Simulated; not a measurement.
# Al2H2 (singlet): correlated methods under varied settings

Aim: run Al2H2 (singlet) at one geometry under a spread of methods and options, and see what each costs and gives.

Method: the settings change from run to run; program: unnamed code, Gaussian basis.

8 further runs of the same task are left out: 3 that didn't finish, 5 set aside as unsound or not needed.

## 1. The geometry

The geometry is a PBE0/def2-TZVP stationary point (not a proven minimum).

4 atoms, charge 0, spin multiplicity 1.

Atoms are counted from 1 here; the program's logs count them from 0.

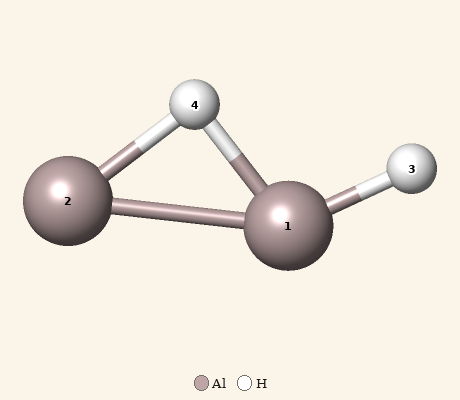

The structure; aluminium light grey, hydrogen white; atoms are numbered from 1 in the order of the file.

## 2. CCSDT(Q)/6-31G

Input file in.yaml:

```yaml
crystal:
  periodic: [false, false, false]
  atoms:
    - {symbol: Al, position_ang: [0.000000, 0.092491, 1.264725]}
    - {symbol: Al, position_ang: [0.000000, -0.019298, -1.366900]}
    - {symbol: H, position_ang: [0.000000, -0.688202, 2.680370]}
    - {symbol: H, position_ang: [0.000000, -1.271083, 0.054761]}
basis:
  gaussian: {orbitals: 6-31G}
magnetization: {spin_polarized: false}
hamiltonian: {xc: {name: PBE}}
correlation: {method: ccsdt_q, electrons: valence}
scf: {lower_state_search: off}
```

Started as:

```
dft run in.yaml --threads 1 --pin off --events-out ev --progress --plain --max-ram 2393MiB
```

Output, shortened:

```text
Functional definition: PBE
  name "PBE"
  cite "Perdew, Burke & Ernzerhof, Phys. Rev. Lett. 77, 3865 (1996) doi:10.1103/PhysRevLett.77.3865"
  parent pbe
[...]
618 factors; integrals over basis functions are off by at most 1.7e-7 eV
[...]
mean field -13215.33779506 eV, -485.6547062907 hartree, gradient 1.1e-6 eV, S^2 0.000000; 0 other end points of the search recorded, 0 dependent functions left out
10 core orbitals not correlated: weight in the atoms' cores, before any rotation towards them, 1.000 or more for the frozen orbitals, at most 0.000 for the correlated occupied ones
reference -13193.43902037 eV, -484.8499411645 hartree; 4, 4 occupied and 16, 16 virtual orbitals, 618 factors
second order -2.03290643 eV of doubles, -0.21178340 eV of singles
cycle   1  -2.68400793 eV  change   -4.5e-1 eV  update   8.1e-2
[...]
cycle  17  -3.02541785 eV  change    5.2e-7 eV  update   4.8e-7
perturbative correction -0.00562853 eV, -0.0002068446 hartree
Total energy: -13196.47006675 eV, -484.9613300642 hartree
Checks for a lower state left out: stability, starts, cluster_reference, orbital_swaps, neighbouring_geometries, increment
```

It took 3.1 s on 1 thread of Intel Xeon at 2.50GHz, shared host.

From the report: correlation -3.0310 eV; T1 0.022; largest double amplitude 0.11. The orbitals are Kohn-Sham ones, so correlation energy and T1 don't compare with those on Hartree-Fock orbitals.

## 3. CCSD(T)/6-31G

in.yaml: that of step 2 with these lines changed.

```diff
@@ -8,6 +8,6 @@
 basis:
-  gaussian: {orbitals: 6-31G}
-magnetization: {spin_polarized: false}
+  gaussian: {orbitals: 6-31G, fitting: {mean_field: def2-universal-jkfit}}
+magnetization: {spin_polarized: true, initial_magnetization: 0}
 hamiltonian: {xc: {name: PBE}}
-correlation: {method: ccsdt_q, electrons: valence}
+correlation: {method: ccsd_t, electrons: outside_noble_gas, diis_vectors: 1}
 scf: {lower_state_search: off}
```

The command is unchanged.

Output, shortened:

```text
Functional definition: PBE
  name "PBE"
  cite "Perdew, Burke & Ernzerhof, Phys. Rev. Lett. 77, 3865 (1996) doi:10.1103/PhysRevLett.77.3865"
  parent pbe
[...]
292 factors; integrals over basis functions are off by at most 9.6e-2 eV
[...]
mean field -13215.33892547 eV, -485.6547478325 hartree, gradient 9.9e-7 eV, S^2 0.000000; 0 other end points of the search recorded, 0 dependent functions left out
10 core orbitals not correlated: weight in the atoms' cores, before any rotation towards them, 1.000 or more for the frozen orbitals, at most 0.000 for the correlated occupied ones
reference -13193.43934782 eV, -484.8499531979 hartree; 4, 4 occupied and 16, 16 virtual orbitals, 292 factors
second order -2.03081388 eV of doubles, -0.21168621 eV of singles
cycle   1  -2.68383307 eV  change   -4.5e-1 eV  update   7.5e-2
[...]
cycle  14  -2.93282598 eV  change   -3.2e-6 eV  update   9.8e-6
perturbative correction -0.07230210 eV, -0.0026570530 hartree
Total energy: -13196.44447589 eV, -484.9603896178 hartree
Checks for a lower state left out: stability, starts, cluster_reference, orbital_swaps, neighbouring_geometries, increment
```

Run time: 1.9 s. Hardware: 1 thread of Intel Xeon at 2.50GHz, shared host.

From the report: ⟨S²⟩ of the determinant 0.000 (pure singlet: 0.00); correlation -3.0051 eV; T1 0.023; largest double amplitude 0.11. The orbitals are Kohn-Sham ones, so correlation energy and T1 don't compare with those on Hartree-Fock orbitals.

## 4. CCSD(T) on RHF/STO-3G

Input file in.yaml:

```yaml
crystal:
  periodic: [false, false, false]
  atoms:
    - {symbol: Al, position_ang: [0.000000, 0.092491, 1.264725]}
    - {symbol: Al, position_ang: [0.000000, -0.019298, -1.366900]}
    - {symbol: H, position_ang: [0.000000, -0.688202, 2.680370]}
    - {symbol: H, position_ang: [0.000000, -1.271083, 0.054761]}
basis:
  gaussian: {orbitals: STO-3G, point_charges: [{charge: 0.50, position_ang: [2.980, 0.182, -0.947]}]}
magnetization: {spin_polarized: false}
correlation: {method: ccsd_t, electrons: valence}
```

Launched as before.

Output, shortened:

```text
Functional definition: HF
  name "HF"
  cite "Fock, Z. Phys. 61, 126 (1930) doi:10.1007/BF01340294"
  parent pbe
[...]
210 factors; integrals over basis functions are off by at most 1.1e-4 eV
[...]
mean field -13034.23355246 eV, -478.9992481320 hartree, gradient 9.3e-7 eV, S^2 0.000000; 1 other end points of the search recorded, 0 dependent functions left out
10 core orbitals not correlated: weight in the atoms' cores, before any rotation towards them, 0.999 or more for the frozen orbitals, at most 0.000 for the correlated occupied ones
reference -13034.23355246 eV, -478.9992481320 hartree; 4, 4 occupied and 6, 6 virtual orbitals, 210 factors
second order -1.65183066 eV of doubles, -0.00000000 eV of singles
cycle   1  -2.13162574 eV  change   -4.8e-1 eV  update   8.1e-2
[...]
cycle  11  -2.45994182 eV  change    9.3e-7 eV  update   3.1e-6
perturbative correction -0.05883765 eV, -0.0021622437 hartree
Total energy: -13036.75233193 eV, -479.0918115702 hartree
```

It took 0.76 s on 1 thread of Intel Xeon at 2.50GHz, shared host.

From the report: correlation -2.5188 eV; T1 0.018; largest double amplitude 0.12.

## 5. CISD/def2-SVP

Input file in.yaml:

```yaml
crystal:
  periodic: [false, false, false]
  atoms:
    - {symbol: Al, position_ang: [0.000000, 0.092491, 1.264725]}
    - {symbol: Al, position_ang: [0.000000, -0.019298, -1.366900]}
    - {symbol: H, position_ang: [0.000000, -0.688202, 2.680370]}
    - {symbol: H, position_ang: [0.000000, -1.271083, 0.054761]}
basis:
  gaussian: {orbitals: def2-SVP}
correlation: {active_space: {ras: {orbitals: [4, 0, 32], electrons: 8, max_holes: 2, max_particles: 2}, fixed_orbitals: true}}
output: {forces: true}
```

Same command.

Output, shortened:

```text
Functional definition: HF
  name "HF"
  cite "Fock, Z. Phys. 61, 126 (1930) doi:10.1007/BF01340294"
  parent pbe
[...]
423 factors; integrals over basis functions are off by at most 1.4e-3 eV
[...]
mean field -13191.08615420 eV, -484.7634749276 hartree, gradient 7.6e-7 eV, S^2 0.000000; 0 other end points of the search recorded, 0 dependent functions left out
reference -13191.08615420 eV, -484.7634749276 hartree; 14, 14 occupied and 32, 32 virtual orbitals, 423 factors
state -13194.83935268 eV, -484.9014024276 hartree
[...]
Total energy: -13194.83935268 eV, -484.9014024276 hartree
Atom 0 at     0.000000     0.092491     1.264725 Å, force     0.000000    -0.165525     0.117279 eV/Å
Atom 1 at     0.000000    -0.019298    -1.366900 Å, force    -0.000000    -0.103194     0.099473 eV/Å
Atom 2 at     0.000000    -0.688202     2.680370 Å, force     0.000000     0.093224    -0.159968 eV/Å
Atom 3 at     0.000000    -1.271083     0.054761 Å, force    -0.000000     0.175495    -0.056784 eV/Å
Dipole moment:    -0.000000     0.014792     0.015505 e Å
```

Run time: 3.2 s. Hardware: 1 thread of Intel Xeon at 2.50GHz, shared host.

From the report: 12,833 determinants.

## 6. HF/def2-SVP

in.yaml: that of step 5 with these lines changed.

```diff
@@ -9,3 +9,5 @@
   gaussian: {orbitals: def2-SVP}
-correlation: {active_space: {ras: {orbitals: [4, 0, 32], electrons: 8, max_holes: 2, max_particles: 2}, fixed_orbitals: true}}
-output: {forces: true}
+magnetization: {spin_polarized: true, initial_magnetization: 0}
+hamiltonian: {xc: hf}
+scf: {lower_state_search: off}
+output: {orbitals: {seedname: orbitals}}
```

Same command.

Output:

```text
Functional definition: HF
  name "HF"
  cite "Fock, Z. Phys. 61, 126 (1930) doi:10.1007/BF01340294"
  parent pbe
  exchange = exact_x
  correlation = 0
these checks for a lower state are left out or cut short: stability, starts, cluster_reference, orbital_swaps, neighbouring_geometries, increment
423 factors; integrals over basis functions are off by at most 1.4e-3 eV
mean field evaluation 1: about -13190.4781 eV, gradient 5.9e0 eV
mean field evaluation 2: about -13190.4814 eV, gradient 5.9e0 eV
mean field evaluation 4: about -13191.0786 eV, gradient 5.1e-1 eV
mean field evaluation 8: about -13191.0862 eV, gradient 1.6e-6 eV
mean field -13191.08615420 eV, -484.7634749276 hartree, gradient 2.7e-6 eV, S^2 0.000000; 0 other end points of the search recorded, 0 dependent functions left out
reference -13191.08615420 eV, -484.7634749276 hartree; 14, 14 occupied and 32, 32 virtual orbitals, 423 factors
Total energy: -13191.08615420 eV, -484.7634749276 hartree
Checks for a lower state left out: stability, starts, cluster_reference, orbital_swaps, neighbouring_geometries, increment
```

Wall time 0.66 s (1 thread of Intel Xeon at 2.50GHz, shared host).

From the report: ⟨S²⟩ of the determinant 0.000 (pure singlet: 0.00).

## 7. CCSD on RHF/cc-pVTZ

in.yaml: that of step 6 with these lines changed.

```diff
@@ -8,6 +8,4 @@
 basis:
-  gaussian: {orbitals: def2-SVP}
-magnetization: {spin_polarized: true, initial_magnetization: 0}
-hamiltonian: {xc: hf}
-scf: {lower_state_search: off}
-output: {orbitals: {seedname: orbitals}}
+  gaussian: {orbitals: cc-pVTZ}
+magnetization: {spin_polarized: false}
+correlation: {method: ccsd, electrons: outside_noble_gas}
```

Same command.

Output, shortened:

```text
Functional definition: HF
  name "HF"
  cite "Fock, Z. Phys. 61, 126 (1930) doi:10.1007/BF01340294"
  parent pbe
[...]
590 factors; integrals over basis functions are off by at most 1.4e-3 eV
[...]
mean field -13195.92623924 eV, -484.9413447721 hartree, gradient 9.0e-6 eV, S^2 0.000000; 0 other end points of the search recorded, 0 dependent functions left out; unrestricted orbitals would lower it
10 core orbitals not correlated: weight in the atoms' cores, before any rotation towards them, 1.000 or more for the frozen orbitals, at most 0.000 for the correlated occupied ones
reference -13195.92623924 eV, -484.9413447721 hartree; 4, 4 occupied and 82, 82 virtual orbitals, 590 factors
second order -3.84593089 eV of doubles, -0.00000000 eV of singles
cycle   1  -4.47585185 eV  change   -6.3e-1 eV  update   8.4e-2
[...]
cycle  11  -4.79770256 eV  change   -4.0e-6 eV  update   9.0e-6
Total energy: -13200.72394180 eV, -485.1176570892 hartree
```

Wall time 5 s (1 thread of Intel Xeon at 2.50GHz, shared host).

From the report: correlation -4.7977 eV; T1 0.017; largest double amplitude 0.10.

## 8. MP2 on UHF/6-31++G**

in.yaml: that of step 7 with these lines changed.

```diff
@@ -8,4 +8,5 @@
 basis:
-  gaussian: {orbitals: cc-pVTZ}
-magnetization: {spin_polarized: false}
-correlation: {method: ccsd, electrons: outside_noble_gas}
+  gaussian: {orbitals: "6-31++G**"}
+magnetization: {spin_polarized: true, initial_magnetization: 0}
+correlation: {method: mp2, electrons: outside_noble_gas}
+output: {forces: true}
```

The command is unchanged.

Output, shortened:

```text
Functional definition: HF
  name "HF"
  cite "Fock, Z. Phys. 61, 126 (1930) doi:10.1007/BF01340294"
  parent pbe
[...]
474 factors; integrals over basis functions are off by at most 1.1e-3 eV
[...]
mean field -13194.75828484 eV, -484.8984232396 hartree, gradient 2.6e-6 eV, S^2 0.435093; 8 other end points of the search recorded, 0 dependent functions left out
10 core orbitals not correlated: weight in the atoms' cores, before any rotation towards them, 1.000 or more for the frozen orbitals, at most 0.000 for the correlated occupied ones
reference -13194.75828484 eV, -484.8984232396 hartree; 4, 4 occupied and 44, 44 virtual orbitals, 474 factors
second order -2.81652709 eV of doubles, -0.00000000 eV of singles
[...]
Total energy: -13197.57481194 eV, -485.0019287011 hartree
Atom 0 at     0.000000     0.092491     1.264725 Å, force     0.000000    -0.148923     0.254427 eV/Å
Atom 1 at     0.000000    -0.019298    -1.366900 Å, force    -0.000000    -0.044231    -0.163402 eV/Å
Atom 2 at     0.000000    -0.688202     2.680370 Å, force    -0.000000     0.069156    -0.134025 eV/Å
Atom 3 at     0.000000    -1.271083     0.054761 Å, force     0.000000     0.123998     0.042999 eV/Å
Dipole moment:    -0.000000     0.045947     0.088191 e Å
```

It took 7.5 s on 1 thread of Intel Xeon at 2.50GHz, shared host.

From the report: ⟨S²⟩ of the determinant 0.435 (pure singlet: 0.00).

## 9. BCCD(T) on RHF/def2-SVPD

Input file in.yaml:

```yaml
crystal:
  periodic: [false, false, false]
  atoms:
    - {symbol: Al, position_ang: [0.000000, 0.092491, 1.264725]}
    - {symbol: Al, position_ang: [0.000000, -0.019298, -1.366900]}
    - {symbol: H, position_ang: [0.000000, -0.688202, 2.680370]}
    - {symbol: H, position_ang: [0.000000, -1.271083, 0.054761]}
basis:
  gaussian: {orbitals: def2-SVPD}
magnetization: {spin_polarized: false}
hamiltonian: {pseudopotentials: {relativity: scalar}}
correlation: {method: bccd_t, electrons: valence, diis_vectors: 2}
scf: {lower_state_search: light}
```

The command is unchanged.

Output, shortened:

```text
Functional definition: HF
  name "HF"
  cite "Fock, Z. Phys. 61, 126 (1930) doi:10.1007/BF01340294"
  parent pbe
[...]
582 factors; integrals over basis functions are off by at most 1.0e-3 eV
[...]
mean field -13212.74260247 eV, -485.5593347222 hartree, gradient 1.9e-6 eV, S^2 0.000000; 0 other end points of the search recorded, 0 dependent functions left out; unrestricted orbitals would lower it
10 core orbitals not correlated: weight in the atoms' cores, before any rotation towards them, 1.000 or more for the frozen orbitals, at most 0.000 for the correlated occupied ones
reference -13212.74260247 eV, -485.5593347222 hartree; 4, 4 occupied and 50, 50 virtual orbitals, 582 factors
second order -3.30396276 eV of doubles, -0.00000000 eV of singles
cycle   1  -3.99472067 eV  change   -6.9e-1 eV  update   8.7e-2
[...]
cycle  14  -4.31121620 eV  change   -6.2e-8 eV  update   6.6e-6
perturbative correction -0.15680833 eV, -0.0057625999 hartree
Total energy: -13217.21062700 eV, -485.7235315952 hartree
Relativity: scalar
```

It took 3.4 s on 1 thread of Intel Xeon at 2.50GHz, shared host.

From the report: correlation -4.4680 eV; largest double amplitude 0.08.

## 10. CISD/def2-mTZVP

Input file in.yaml:

```yaml
crystal:
  periodic: [false, false, false]
  atoms:
    - {symbol: Al, position_ang: [0.000000, 0.092491, 1.264725]}
    - {symbol: Al, position_ang: [0.000000, -0.019298, -1.366900]}
    - {symbol: H, position_ang: [0.000000, -0.688202, 2.680370]}
    - {symbol: H, position_ang: [0.000000, -1.271083, 0.054761]}
basis:
  gaussian: {orbitals: def2-mTZVP, fitting: {mean_field: def2-universal-jkfit}}
correlation: {active_space: {ras: {orbitals: [14, 0, 36], electrons: 28, max_holes: 2, max_particles: 2}, fixed_orbitals: true}}
```

The command is unchanged.

Output:

```text
Functional definition: HF
  name "HF"
  cite "Fock, Z. Phys. 61, 126 (1930) doi:10.1007/BF01340294"
  parent pbe
  exchange = exact_x
  correlation = 0
292 factors; integrals over basis functions are off by at most 7.5e-1 eV
mean field evaluation 1: about -13194.7432 eV, gradient 8.7e0 eV
mean field evaluation 2: about -13195.3041 eV, gradient 2.9e0 eV
mean field evaluation 4: about -13195.3842 eV, gradient 2.4e-1 eV
mean field -13195.38511353 eV, -484.9214587689 hartree, gradient 1.8e-6 eV, S^2 0.000000; 0 other end points of the search recorded, 0 dependent functions left out
reference -13195.38511353 eV, -484.9214587689 hartree; 14, 14 occupied and 36, 36 virtual orbitals, 292 factors
state -13202.09783080 eV, -485.1681465786 hartree
Total energy: -13202.09783080 eV, -485.1681465786 hartree
```

It took 40 s on 1 thread of Intel Xeon at 2.50GHz, shared host.

From the report: 202,533 determinants.

## 11. The runs in one table

```tsv
level	correlated	functions	energy (eV)	time
CCSDT(Q)/6-31G (on PBE orbitals)	valence	30	-13196.4701	3.1 s
CCSD(T)/6-31G (on PBE orbitals)	outside noble gas	30	-13196.4445	1.9 s
CCSD(T) on RHF/STO-3G (beside a point charge)	valence	20	-13036.7523	0.76 s
CISD/def2-SVP	valence	46	-13194.8394	3.2 s
HF/def2-SVP		46	-13191.0862	0.66 s
CCSD on RHF/cc-pVTZ	outside noble gas	96	-13200.7239	5 s
MP2 on UHF/6-31++G**	outside noble gas	58	-13197.5748	7.5 s
BCCD(T) on RHF/def2-SVPD (relativity set)	valence	64	-13217.2106	3.4 s
CISD/def2-mTZVP	all	50	-13202.0978	40 s
```

## 12. Summary of results

| quantity | value |
| --- | --- |
| runs | 9 |
| quickest | HF/def2-SVP, 0.66 s |
| slowest | CISD/def2-mTZVP, 40 s |

What this shows: Total energies in different bases, with other cores or another treatment of relativity can't be set against each other. CISD/def2-mTZVP took 61 times as long as HF/def2-SVP; the jobs differ in more than the method.
